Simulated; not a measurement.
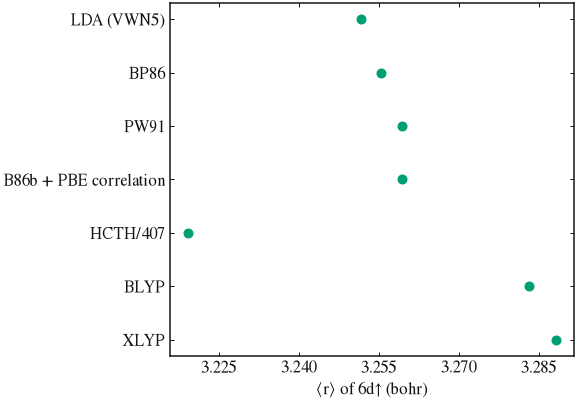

The neutral protactinium atom in the configuration [Rn] 5f2 6d1 7s2 (high spin). All runs are scalar-relativistic, spin-polarised and spherical, computed with the in-house radial solver. The plot shows the mean radius (bohr) of the 6d up orbital by 7 methods.

### Rank the methods.

The most compact is HCTH/407 (3.219) and the most diffuse XLYP (3.288), a spread of 2.1 %. In order (bohr): HCTH/407 (3.219), LDA (VWN5) (3.252), BP86 (3.255), PW91 (3.259), B86b + PBE correlation (3.259), BLYP (3.283), XLYP (3.288).

Cost: 7 timed runs behind this took 0.42 to 0.5 s of wall time each (median 0.46 s), on one thread (processor not recorded).
